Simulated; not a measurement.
# Which axis? Three views of H₃ClO

H₃ClO, trigonal, space group R3m (No. 160), a = 4.726 Å and c = 10.010 Å. This is the relaxed structure, by PBEsol.

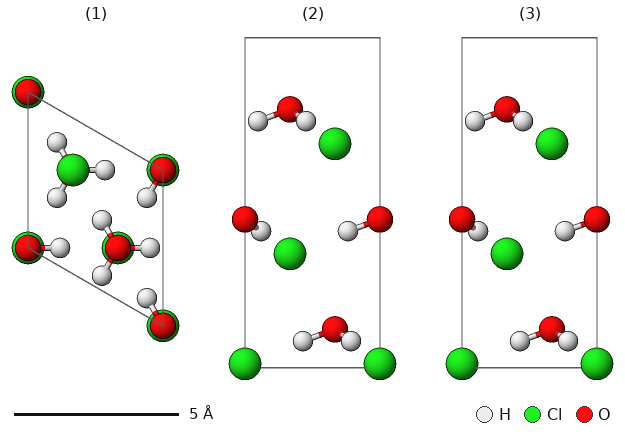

## Questions

1. Which panel looks down c?

## Answers

1. Panel (1). Down c the outline of a hexagonal cell is a rhombus with angles of 60° and 120°, 4.73 Å on a side. The other two show rectangles of 4.09 by 10.01 Å, since a and b make an angle of 120° and so one of them is seen foreshortened.

Atoms that lie behind one another merge in such a view: the 21 balls drawn show at 14 places down a, 14 places down b and 15 places down c.

The structure is taken as given: this run doesn't tell whether it is the form that the compound takes at room conditions.

Run time: 37 s on 1 thread of Arm Neoverse V2, shared host (cell relaxation, PBEsol, H3ClO, 5 atoms, k-mesh 7×7×7, cutoff 420 eV).
